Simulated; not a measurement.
**C4H10S: geometry at several levels**

Aim: geometry at several levels, for C4H10S, with the cost of each level.

Method: the levels named in each step.

**Experimental background.**

From NIST CCCBDB Release 22 (SRD 101), experimental dipoles, for the gas of C4H10S: dipole moment 1.556 D.

The results are compared with them further down.

### Step 1. The structure to begin with

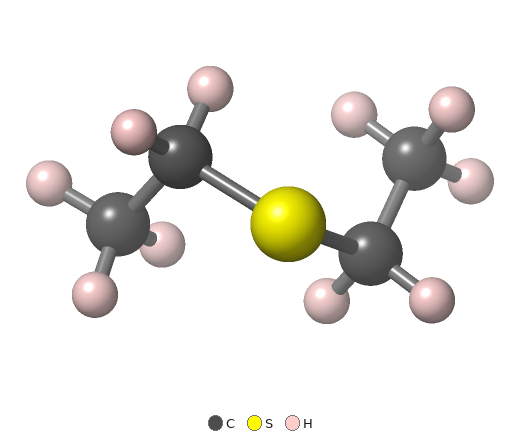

The starting structure, seen from a chosen angle (carbon dark grey, sulfur yellow, hydrogen pink).

As a file:

```xyz
15

C    -1.9357    0.9519   -0.4152
C    -1.0509    0.5953    0.7638
S    -0.0451   -0.9033    0.4877
C     1.0609   -0.3931   -0.8729
C     2.0188    0.7170   -0.4855
H    -2.6078    1.7627   -0.1398
H    -1.3428    1.2766   -1.2678
H    -2.5311    0.0916   -0.7127
H    -1.6528    0.3430    1.6363
H    -0.3791    1.4118    1.0273
H     0.4437   -0.1155   -1.7269
H     1.6049   -1.3051   -1.1171
H     1.4886    1.6512   -0.3122
H     2.5581    0.4497    0.4205
H     2.7393    0.8782   -1.2854
```

### Step 2. A rough first relaxation, PBE-D4/def2-SVP

The input, input.yaml:

```yaml
crystal:
  periodic: [false, false, false]
  atoms:
    - { symbol: C, position_ang: [-1.93572, 0.95189, -0.41519] }
    - { symbol: C, position_ang: [-1.05085, 0.59532, 0.76382] }
    - { symbol: S, position_ang: [-0.04512, -0.90335, 0.48772] }
    - { symbol: C, position_ang: [1.06092, -0.39312, -0.87294] }
    - { symbol: C, position_ang: [2.01883, 0.71705, -0.48546] }
    - { symbol: H, position_ang: [-2.60777, 1.7627, -0.13977] }
    - { symbol: H, position_ang: [-1.34276, 1.27656, -1.26776] }
    - { symbol: H, position_ang: [-2.53111, 0.09161, -0.71265] }
    - { symbol: H, position_ang: [-1.6528, 0.343, 1.63634] }
    - { symbol: H, position_ang: [-0.37914, 1.41178, 1.02735] }
    - { symbol: H, position_ang: [0.44368, -0.11553, -1.72688] }
    - { symbol: H, position_ang: [1.60489, -1.30514, -1.11712] }
    - { symbol: H, position_ang: [1.48855, 1.65123, -0.31224] }
    - { symbol: H, position_ang: [2.55807, 0.44972, 0.42052] }
    - { symbol: H, position_ang: [2.73927, 0.8782, -1.28541] }
basis:
  gaussian: { orbitals: def2-SVP }
hamiltonian:
  xc: pbe
  dispersion: d4
relax:
  f_tol: 0.03
  max_steps: 200
```

Command:

```console
> dft run input.yaml --threads 4 --pin off --max-ram 10240MiB --backend cpu --events-out ev --progress --plain --runs-dir out
```

Standard output:

```text
Warning: RAYON_NUM_THREADS=4 ignored (pool sized by the plan → 4); use --threads N
The last accepted step is kept in <dir> (removed where the run ends without a failure and the disk answers)
Engine: dft, x86_64-unknown-linux-gnu
Functional definition: PBE
  parameter kappa = 0.804
  parameter beta = 0.06672455060314922
  exchange = pbe_x(kappa = kappa, mu = beta*pi^2/3)
  correlation = pbe_c(beta = beta)
1417 factors; their error is unknown
mean field evaluation 1: about -15114.0781 eV, gradient 7.7e1 eV
mean field evaluation 2: about -15089.4031 eV, gradient 1.2e2 eV
mean field evaluation 4: about -15129.2079 eV, gradient 5.9e0 eV
mean field evaluation 8: about -15129.2934 eV, gradient 2.6e-1 eV
mean field evaluation 16: about -15129.2258 eV, gradient 6.0e-4 eV
mean field -15129.22580639 eV, -555.9887934273 hartree, gradient 3.1e-5 eV, S^2 0.000000; 0 other end points of the search recorded, 0 dependent functions left out
the calculation of the forces begins
reference -15129.22584099 eV, -555.9887946989 hartree; 25, 25 occupied and 99, 99 virtual orbitals, 1417 factors
relax step   1: F+E_penalty+E_count = -15129.54030535 eV  Δ(F+E_penalty+E_count) = +0.000e0 eV  max|allowed force component| = 7.685e-1 eV/Å  Δτ_max = 0.0000 Å  (29 SCF iters, accepted)
these checks for a lower state are left out or cut short: starts, cluster_reference, orbital_swaps, neighbouring_geometries, increment
1417 factors; their error is unknown
mean field -15129.31570352 eV, -555.9920970858 hartree, gradient 1.8e-5 eV, S^2 0.000000; 0 other end points of the search recorded, 0 dependent functions left out
the calculation of the forces begins
reference -15129.31573823 eV, -555.9920983614 hartree; 25, 25 occupied and 99, 99 virtual orbitals, 1417 factors
relax step   2: F+E_penalty+E_count = -15129.62746485 eV  Δ(F+E_penalty+E_count) = -8.716e-2 eV  max|allowed force component| = 1.903e-1 eV/Å  Δτ_max = 0.0501 Å  (28 SCF iters, accepted)
these checks for a lower state are left out or cut short: starts, cluster_reference, orbital_swaps, neighbouring_geometries, increment
1417 factors; their error is unknown
mean field evaluation 32: about -15129.3260 eV, gradient 1.8e-5 eV
mean field -15129.32602637 eV, -555.9924764436 hartree, gradient 1.8e-5 eV, S^2 0.000000; 0 other end points of the search recorded, 0 dependent functions left out
the calculation of the forces begins
reference -15129.32606120 eV, -555.9924777236 hartree; 25, 25 occupied and 99, 99 virtual orbitals, 1417 factors
relax step   3: F+E_penalty+E_count = -15129.63634281 eV  Δ(F+E_penalty+E_count) = -8.878e-3 eV  max|allowed force component| = 8.636e-2 eV/Å  Δτ_max = 0.0325 Å  (30 SCF iters, accepted)
these checks for a lower state are left out or cut short: starts, cluster_reference, orbital_swaps, neighbouring_geometries, increment
1417 factors; their error is unknown
mean field -15129.32658252 eV, -555.9924968818 hartree, gradient 1.8e-5 eV, S^2 0.000000; 0 other end points of the search recorded, 0 dependent functions left out
the calculation of the forces begins
reference -15129.32661729 eV, -555.9924981596 hartree; 25, 25 occupied and 99, 99 virtual orbitals, 1417 factors
relax step   4: F+E_penalty+E_count = -15129.63746616 eV  Δ(F+E_penalty+E_count) = -1.123e-3 eV  max|allowed force component| = 2.520e-2 eV/Å  Δτ_max = 0.0132 Å  (29 SCF iters, accepted)
1417 factors; their error is unknown
mean field -15129.32658252 eV, -555.9924968818 hartree, gradient 2.3e-5 eV, S^2 0.000000; 1 other end points of the search recorded, 0 dependent functions left out
the calculation of the forces begins
reference -15129.32661729 eV, -555.9924981596 hartree; 25, 25 occupied and 99, 99 virtual orbitals, 1417 factors
Total energy: -15129.63750093 eV, -556.0039229225 hartree
Atom 0 at    -1.957928     0.956047    -0.416507 Å, force     0.004753    -0.004860     0.013644 eV/Å
Atom 1 at    -1.061024     0.575765     0.758554 Å, force    -0.009628    -0.002763    -0.007663 eV/Å
Atom 2 at    -0.046288    -0.928987     0.501389 Å, force     0.001847     0.025199    -0.014146 eV/Å
Atom 3 at     1.069771    -0.400194    -0.853283 Å, force     0.008843     0.003747     0.007847 eV/Å
Atom 4 at     2.041306     0.718706    -0.487270 Å, force    -0.005547    -0.013580    -0.003698 eV/Å
Atom 5 at    -2.605007     1.819588    -0.153033 Å, force     0.008548    -0.006595    -0.006044 eV/Å
Atom 6 at    -1.365763     1.250473    -1.307412 Å, force    -0.006171    -0.006444     0.008155 eV/Å
Atom 7 at    -2.608941     0.107412    -0.708727 Å, force     0.006340     0.011350     0.004507 eV/Å
Atom 8 at    -1.667513     0.324009     1.653606 Å, force     0.003518     0.002185    -0.006785 eV/Å
Atom 9 at    -0.402368     1.419641     1.056484 Å, force    -0.006988    -0.007283    -0.002596 eV/Å
Atom 10 at     0.466193    -0.137374    -1.748451 Å, force     0.006583    -0.002325     0.007675 eV/Å
Atom 11 at     1.617348    -1.331077    -1.110064 Å, force    -0.002998     0.007127     0.001663 eV/Å
Atom 12 at     1.511076     1.668283    -0.267691 Å, force     0.005314    -0.010779     0.001152 eV/Å
Atom 13 at     2.636655     0.449080     0.408416 Å, force    -0.005633     0.002932    -0.012190 eV/Å
Atom 14 at     2.741423     0.920547    -1.325681 Å, force    -0.008780     0.002088     0.008478 eV/Å
Dipole moment:     0.013941     0.279714    -0.150956 e Å
```

It took 5.5 s on 4 threads of AMD EPYC 7R43 (Zen 3), shared host; peak memory 0.18 GiB.

Step by step:

| step | energy from step 1 (eV) | largest force component (eV/Å) |
| --- | --- | --- |
| 1 | 0.0000 | 0.7685 |
| 2 | -0.0872 | 0.1903 |
| 3 | -0.0960 | 0.0864 |
| 4 | -0.0972 | 0.0252 |

Step 1 is the start.

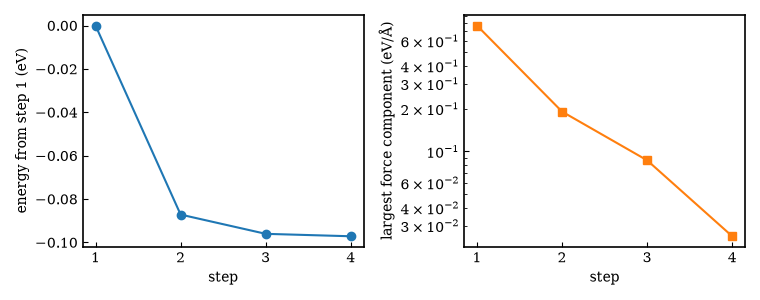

Energy and largest force along the relaxation.

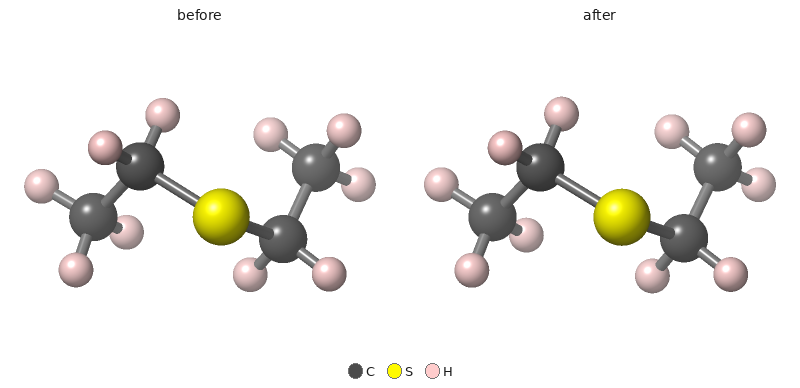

Before and after, at one scale.

Before: Bond lengths: C1–C2 1.517 Å, C2–S3 1.826 Å, S3–C4 1.826 Å, C4–C5 1.517 Å, C1–H6 1.089 Å, C1–H7 1.088 Å, C1–H8 1.088 Å, C2–H9 1.090 Å, C2–H10 1.090 Å, C4–H11 1.090 Å, C4–H12 1.090 Å, C5–H13 1.088 Å, C5–H14 1.088 Å, C5–H15 1.089 Å. Angles (14 of 25 angles, heavy atoms first): C1–C2–S3 113.4°, C2–S3–C4 102.5°, S3–C4–C5 113.4°, C1–C2–H9 110.8°, C1–C2–H10 111.8°, S3–C2–H9 103.6°, S3–C2–H10 108.2°, C2–C1–H6 109.8°, C2–C1–H7 111.2°, C2–C1–H8 110.2°, S3–C4–H11 108.2°, S3–C4–H12 103.6°, C5–C4–H11 111.8°, C5–C4–H12 110.8°.

After: Bond lengths: C1–C2 1.526 Å, C2–S3 1.833 Å, S3–C4 1.833 Å, C4–C5 1.526 Å, C1–H6 1.111 Å, C1–H7 1.110 Å, C1–H8 1.109 Å, C2–H9 1.110 Å, C2–H10 1.111 Å, C4–H11 1.111 Å, C4–H12 1.110 Å, C5–H13 1.110 Å, C5–H14 1.109 Å, C5–H15 1.111 Å. Angles (14 of 25 angles, heavy atoms first): C1–C2–S3 114.9°, C2–S3–C4 101.8°, S3–C4–C5 114.9°, C1–C2–H9 110.9°, C1–C2–H10 111.4°, S3–C2–H9 103.3°, S3–C2–H10 109.4°, C2–C1–H6 110.7°, C2–C1–H7 111.8°, C2–C1–H8 110.9°, S3–C4–H11 109.4°, S3–C4–H12 103.3°, C5–C4–H11 111.4°, C5–C4–H12 110.9°.

(Part 1 of 3 ends here.)
